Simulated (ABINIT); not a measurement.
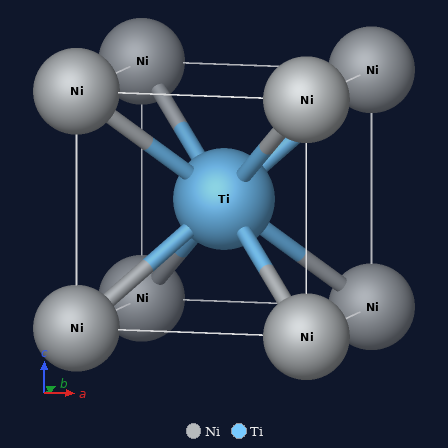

System: TiNi, space group Pm-3m (No. 221). The picture shows the conventional cell.

The given structure:
```cif
data_structure
_symmetry_space_group_name_H-M 'P 1'
_symmetry_Int_Tables_number 1
_cell_length_a 2.9881
_cell_length_b 2.9881
_cell_length_c 2.9881
_cell_angle_alpha 90.000
_cell_angle_beta 90.000
_cell_angle_gamma 90.000
_cell_volume 26.68
loop_
_atom_site_label
_atom_site_type_symbol
_atom_site_fract_x
_atom_site_fract_y
_atom_site_fract_z
_atom_site_occupancy
Ni1 Ni 0.00000 0.00000 0.00000 1
Ti1 Ti 0.50000 0.50000 0.50000 1
```

Method: plane-wave DFT, collinear spins; energies at scaled volumes of the given cell, shape and fractions fixed, counted from the fit's minimum, third-order Birch-Murnaghan fit (ABINIT 10.8.3). Level: LDA, collinear spin.

k mesh 5×5×5; occupations Fermi–Dirac; smearing width 0.05 eV; potentials JTH PAW LDA v2.0; wave cutoff 1116 eV; program settings ecut fine grid 1714.32 eV.

What does the calculation give for the energy against volume? The volume takes the values 12.54, 12.81, 13.07, 13.34, 13.61, 13.87, 14.14 Å³/atom.

A third-order Birch–Murnaghan fit gives V0 = 12.79 Å³/atom, B0 = 191 GPa and B′ = 4.4. The energy is 3.03 meV/atom at volume 12.54 Å³/atom and 70.84 meV/atom at 14.14 Å³/atom; the lowest computed point is at volume 12.81 Å³/atom (−0.03 meV/atom), and no other minimum shows.

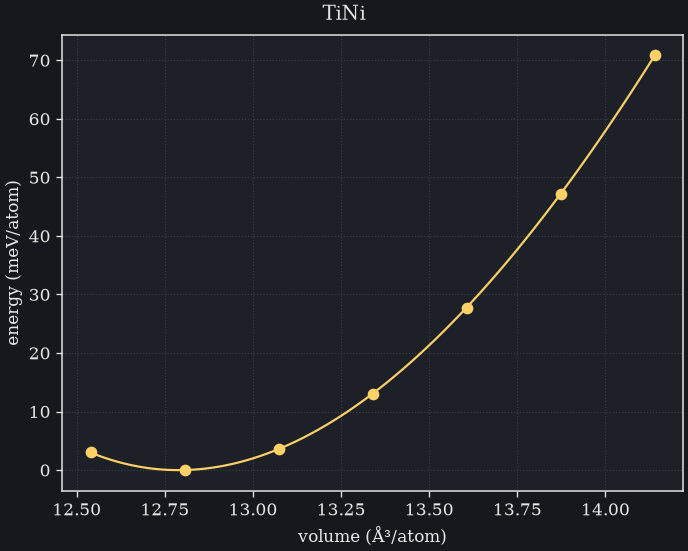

Caveats: coarse k mesh; pressures at fixed basis lie under the slope of the energies.

Timing: a run of the LDA equation of state behind this (2 atoms in its input) took 4.6 min of wall time on one thread of Intel Xeon Platinum 8488C (Sapphire Rapids). Command: `abinit run.abi > log 2>&1`. The host was shared with other jobs, which can slow a run.
